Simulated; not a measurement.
# Geometry relaxation of Al (part 1 of 2)

- system: Al (slab, 17 atoms in the cell)
- method: DFT PBE, scalar-relativistic, plane waves, PAW, PAW set soft_1, no spin polarisation

The structure derives from an entry of the Crystallography Open Database. The input holds or restrains some coordinates. Forces given for the steps count only the free coordinates. Figures and captions count atoms from 1; the log counts them from 0 in places.

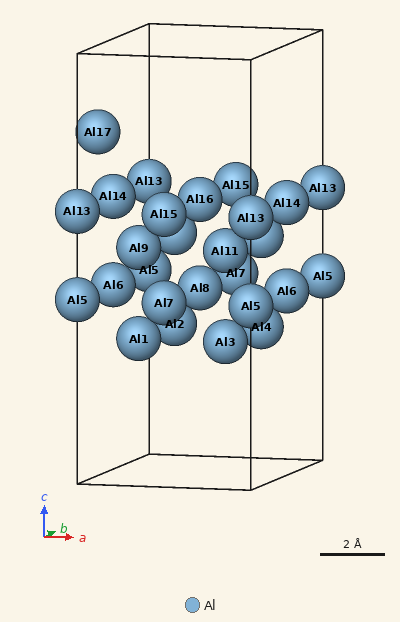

*The structure as given in the input (spheres-only view of the cell of the calculation, with the vacuum cut short, seen slightly off an axis; atoms are numbered from 1 in the order of the input). An atom can appear more than once, as a periodic image.*

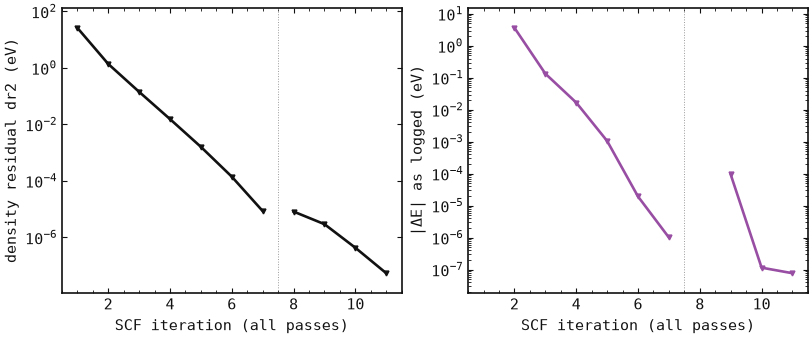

*Convergence of the self-consistent field: density residual dr2 and size of the energy change against the SCF iteration. The dotted lines part the SCF passes of the relaxation: geometry steps, rejected trials and re-solves on a re-selected basis.*

The passes take 7 and 4 iterations.

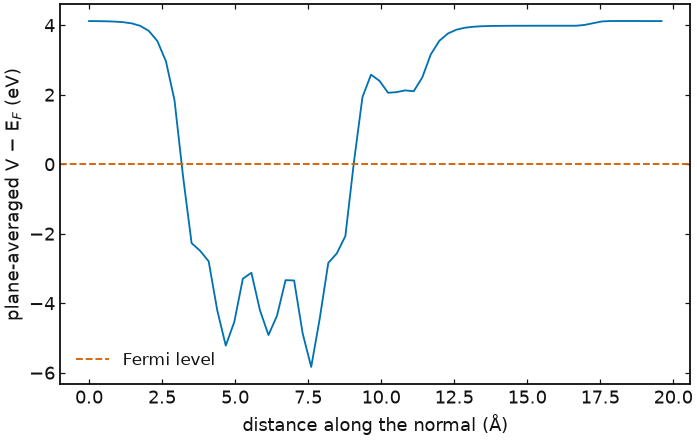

*Plane average of the electrostatic potential energy of an electron across the cell, from the Fermi level.*

The vacuum level lies 3.98 eV above the Fermi level on the upper side and 4.12 eV on the lower.

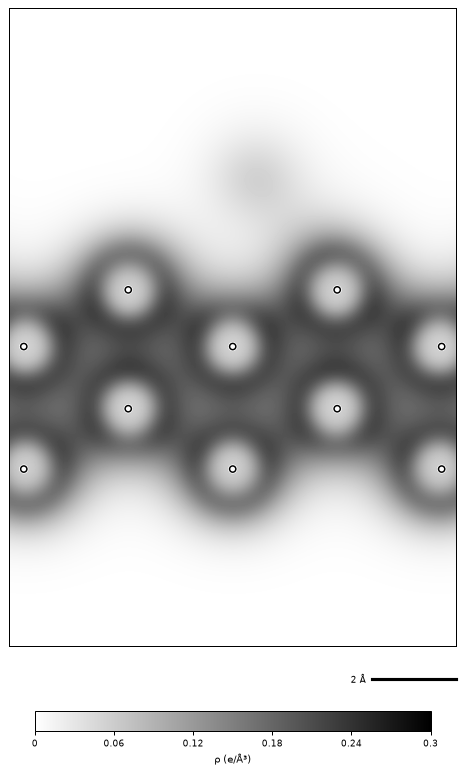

*Valence electron density on the (110) plane of the calculation cell, a cut from vacuum to vacuum. Circles mark the nuclei in the plane (Al).*

Atoms in the plane: Al. Al–Al (2.81 Å): ρ is about 0.21 e/Å³ halfway. Al–Al (2.86 Å): ρ is about 0.2 e/Å³ halfway. Al–Al (2.90 Å): ρ is about 0.19 e/Å³ halfway. The density dies away to nearly zero in the vacuum. In a PAW calculation such maps are meaningful between the atoms, not at the nuclei.

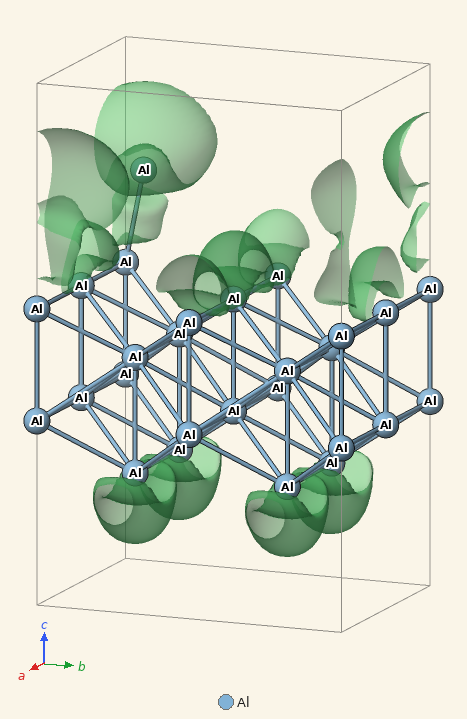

*Isosurface of the ELF at 0.75 (green), seen slightly off an axis. Only the valence region is drawn (cores and ρ < 0.01 e/Å³ removed). Sticks mark near contacts.*

Profiles from the grid: Al–Al (2.60 Å): the ELF is about 0.90 at the midpoint. Al–Al (2.81 Å): the ELF peaks at about 0.70 between the atoms.

The input and output of the run follow.

**Input file**
```yaml
crystal:
  lattice:
    - [5.7135165838, 0.0, 0.0]
    - [0.0, 8.0801326416, 0.0]
    - [0.0, 0.0, 19.7432786844]
  atoms:
    - { symbol: Al, position: [0.25, 0.25, 0.2026005946] }
    - { symbol: Al, position: [0.25, 0.75, 0.2026005946] }
    - { symbol: Al, position: [0.75, 0.25, 0.2026005946] }
    - { symbol: Al, position: [0.75, 0.75, 0.2026005946] }
    - { symbol: Al, position: [0.0, 0.0, 0.2749482107] }
    - { symbol: Al, position: [0.0, 0.5, 0.2749482107] }
    - { symbol: Al, position: [0.5, 0.0, 0.2749482107] }
    - { symbol: Al, position: [0.5, 0.5, 0.2749482107] }
    - { symbol: Al, position: [0.25, 0.25, 0.349546641] }
    - { symbol: Al, position: [0.25, 0.75, 0.349546641] }
    - { symbol: Al, position: [0.75, 0.25, 0.349546641] }
    - { symbol: Al, position: [0.75, 0.75, 0.349546641] }
    - { symbol: Al, position: [0.0, 0.0, 0.4175232906] }
    - { symbol: Al, position: [0.0, 0.5, 0.4175232906] }
    - { symbol: Al, position: [0.5, 0.0, 0.4175232906] }
    - { symbol: Al, position: [0.5, 0.5, 0.4175232906] }
    - { symbol: Al, position: [0.0833333333, 0.0833333333, 0.5426174479] }
basis:
  ecutwfc: 420
kpoints:
  mp_grid: { grid: [5, 4, 1] }
hamiltonian:
  xc: pbe
  pseudopotentials: { kind: paw, paw: { folder: soft_1 } }
scf:
  occupations: { method: gaussian, width: 0.1 }
output:
  forces: true
  eigenvalues: true
  write_density: true
  write_potential: true
  elf: true
  volumetric_format: npy
relax:
  adjacent_minimum: "off"
  f_tol: 0.025
  max_steps: 16
  constraints:
    - { sites: [0, 1, 2, 3, 4, 5, 6, 7, 8, 9, 10, 11, 12, 13, 14, 15] }
    - { sites: [16], fix: xy }
efield:
  axis: 3
  dipole_correction: true
  ramp_width: 0.04
```

Launched with:
```bash
dft run input.yaml --threads 2 --pin off --max-ram 6144MiB --backend cpu --events-out ev --progress --plain --runs-dir out
```

**The program's output**
```
Engine: dft, aarch64-unknown-linux-gnu
Pseudopotentials: kind: paw
Pseudopotential: Al, paw, valence charge 3, recommended cutoff 420 eV (normal), [file]
Functional definition: PBE
  parameter kappa = 0.804
  parameter beta = 0.06672455060314922
  exchange = pbe_x(kappa = kappa, mu = beta*pi^2/3)
  correlation = pbe_c(beta = beta)
Crystal: 17 atoms, lattice volume = 911.468 Å³
Basis set: ecut = 420 eV, 17897 PW (Γ), exchange–correlation on 80×120×270 points (8 copies of the dense FFT grid, shifted against one another)
Bands: 43, of which v1, the nominal top of the filled ones, is band 26 counted from 1 (25 counted from 0)
Symmetry: 1 space group operations
Space group: P1 (ITA 1), of the structure as read, at distance tolerance 9.7e-5 Å
k-points: 11 of 20 (time reversal used)
Non-local potential: Al, projectors of the file, l = 0: 2, l = 1: 2, l = 2: 1
PAW form: soft (Blöchl's): semilocal exchange-correlation on the pseudo side does not see the compensation charge
PAW one-centre angular grid: Al, 110 points (default); XC on 64 Gauss nodes
Initial density: superposition of atomic densities (neutral atoms: chi_scale 0, normalization atom)
Initial wavefunctions: pseudopotential atomic-orbital guess
Functional: x = pbe(κ = 0.804, μ = 0.2195149727645171), c = pbe(β = 0.06672455060314922)
SCF iter   1: F=—  HF=-9134.550875 eV  |F-HF|=—  |Δ(HF+E_count)|=         —  Δρ=1.75e-2  dr2=2.62e1  ethr=3.10e-3  p=-0.000 e·Å  D=-2.80e-8 V/Å  ΔV_dip=0.00 eV  dr2_dipole=1.30e0  V_vac-E_F(+/−)=6.12/6.12 eV  ⟨swp⟩=9.7  Hψ=2999  notcnv=0
efield: sawtooth ramp at fractional position 0.8526 (placed from the atoms, in the widest stretch of the axis that holds none; the zero of the levels goes with the place), width 0.0400; the density the first Hamiltonian is built on has a dipole p = -0.000 e·Å; the dipole correction subtracts the counter field D = -2.80e-8 V/Å, which shifts the + side's vacuum level by +0.00 eV against the − side's; the planar-averaged density in the ramp window peaks in size at 4.4e-6 e/Å³
preconditioner: auto → LDOS  [metal: Δε(μ)=0.033 eV  Ē_g=6.082 eV  σ=0.100 eV  W_gap=0.18  n_scr=84 (ndim 8)  ℏωp=8.8 eV  f_vac=0.467  D(μ)=9.90/eV (n_scr^D=44)  β→1.0]
SCF iter   2: F=—  HF=-9130.882364 eV  |F-HF|=—  |Δ(HF+E_count)|=    3.67e0  Δρ=8.40e-3  dr2=1.38e0  ethr=3.10e-3  p=-0.083 e·Å  D=-1.65e-2 V/Å  ΔV_dip=0.33 eV  dr2_dipole=6.65e-2  V_vac-E_F(+/−)=4.11/3.78 eV  ⟨swp⟩=3.6  Hψ=1173  notcnv=0  defer=108
SCF iter   3: F=—  HF=-9130.747857 eV  |F-HF|=—  |Δ(HF+E_count)|=   1.35e-1  Δρ=1.99e-3  dr2=1.42e-1  ethr=2.70e-3  p=0.043 e·Å  D=8.50e-3 V/Å  ΔV_dip=-0.17 eV  dr2_dipole=3.72e-4  V_vac-E_F(+/−)=4.13/4.29 eV  ⟨swp⟩=3.4  Hψ=909  notcnv=0  defer=95
SCF iter   4: F=—  HF=-9130.731069 eV  |F-HF|=—  |Δ(HF+E_count)|=   1.68e-2  Δρ=6.34e-4  dr2=1.54e-2  ethr=2.79e-4  p=0.031 e·Å  D=6.09e-3 V/Å  ΔV_dip=-0.12 eV  dr2_dipole=2.08e-4  V_vac-E_F(+/−)=4.04/4.16 eV  ⟨swp⟩=2.9  Hψ=729  notcnv=0  defer=95
SCF iter   5: F=—  HF=-9130.730005 eV  |F-HF|=—  |Δ(HF+E_count)|=   1.06e-3  Δρ=2.47e-4  dr2=1.60e-3  ethr=3.01e-5  p=0.034 e·Å  D=6.75e-3 V/Å  ΔV_dip=-0.13 eV  dr2_dipole=6.04e-5  V_vac-E_F(+/−)=3.99/4.12 eV  ⟨swp⟩=3.0  Hψ=772  notcnv=0  defer=95
SCF iter   6: F=—  HF=-9130.729986 eV  |F-HF|=—  |Δ(HF+E_count)|=   1.94e-5  Δρ=7.43e-5  dr2=1.41e-4  ethr=3.13e-6  p=0.034 e·Å  D=6.77e-3 V/Å  ΔV_dip=-0.13 eV  dr2_dipole=9.04e-8  V_vac-E_F(+/−)=3.98/4.12 eV  ⟨swp⟩=2.3  Hψ=632  notcnv=0  defer=95
SCF iter   7: F=-9130.729984 eV  HF=-9130.729987 eV  |F-HF|=3.00e-6  |Δ(HF+E_count)|=   1.01e-6  Δρ=1.80e-5  dr2=8.56e-6  ethr=3.06e-8  p=0.034 e·Å  D=6.79e-3 V/Å  ΔV_dip=-0.13 eV  dr2_dipole=5.86e-7  V_vac-E_F(+/−)=3.98/4.12 eV  ⟨swp⟩=33.5  Hψ=6254  notcnv=0
SCF 1 converged in 7 iterations: F = -9130.729984 eV  dr2 = 8.56e-6
  greatest PAW one-centre occupation: 0.586 electrons in one spin orbital (limit 2), on the Al atom at site 16 (counted from 0), in its partial waves of l = 0
relax step   1: F+E_penalty+E_count = -9130.72998352 eV  Δ(F+E_penalty+E_count) = +0.000e0 eV  max|allowed force component| = 1.851e-3 eV/Å  Δτ_max = 0.0000 Å  (7 SCF iters, dr2 threshold 1.56e-5 eV, accepted)
Initial density: handed on by an earlier stage of this run
Initial wavefunctions: those handed on with the density
iter 1 solved again at ethr=1.61e-8 eV; its pass at ethr=3.10e-3 eV (dr2=8.22e-6 eV) is discarded
SCF iter   1: F=—  HF=-9130.730083 eV  |F-HF|=—  |Δ(HF+E_count)|=         —  Δρ=1.78e-5  dr2=8.21e-6  ethr=1.61e-8  p=0.034 e·Å  D=6.79e-3 V/Å  ΔV_dip=-0.13 eV  dr2_dipole=5.09e-7  V_vac-E_F(+/−)=3.98/4.12 eV  ⟨swp⟩=1.0  Hψ=1210  notcnv=0
efield: sawtooth ramp at fractional position 0.8526 (handed on by an earlier solve), width 0.0400; the density the first Hamiltonian is built on has a dipole p = 0.034 e·Å; the dipole correction subtracts the counter field D = 6.79e-3 V/Å, which shifts the + side's vacuum level by -0.13 eV against the − side's; the planar-averaged density in the ramp window peaks in size at 3.5e-6 e/Å³
preconditioner: auto → LDOS  [metal: Δε(μ)=0.039 eV  Ē_g=5.753 eV  σ=0.100 eV  W_gap=0.22  n_scr=84 (ndim 8)  ℏωp=8.8 eV  f_vac=0.490  D(μ)=9.53/eV (n_scr^D=36)  β→1.0]
SCF iter   2: F=—  HF=-9130.729988 eV  |F-HF|=—  |Δ(HF+E_count)|=   9.47e-5  Δρ=8.81e-6  dr2=2.94e-6  ethr=1.61e-8  p=0.034 e·Å  D=6.82e-3 V/Å  ΔV_dip=-0.13 eV  dr2_dipole=1.14e-7  V_vac-E_F(+/−)=3.98/4.12 eV  ⟨swp⟩=2.1  Hψ=629  notcnv=0
SCF iter   3: F=—  HF=-9130.729988 eV  |F-HF|=—  |Δ(HF+E_count)|=   1.15e-7  Δρ=3.72e-6  dr2=4.30e-7  ethr=5.77e-9  p=0.034 e·Å  D=6.83e-3 V/Å  ΔV_dip=-0.13 eV  dr2_dipole=4.15e-8  V_vac-E_F(+/−)=3.98/4.12 eV  ⟨swp⟩=2.1  Hψ=588  notcnv=0
SCF iter   4: F=-9130.729988 eV  HF=-9130.729989 eV  |F-HF|=1.70e-8  |Δ(HF+E_count)|=   7.70e-8  Δρ=1.34e-6  dr2=5.40e-8  ethr=1.96e-10  p=0.034 e·Å  D=6.84e-3 V/Å  ΔV_dip=-0.14 eV  dr2_dipole=3.67e-9  V_vac-E_F(+/−)=3.98/4.12 eV  ⟨swp⟩=17.6  Hψ=3536  notcnv=0
SCF 2 converged in 4 iterations: F = -9130.729988 eV  dr2 = 5.40e-8
```

Timing: the PBE relaxation behind this (17 atoms in its input) took 82 s (wall time) on 2 threads of Arm Neoverse N1, with a peak memory of 1 GiB. The host was shared, so the time is rough. The program was a development build.
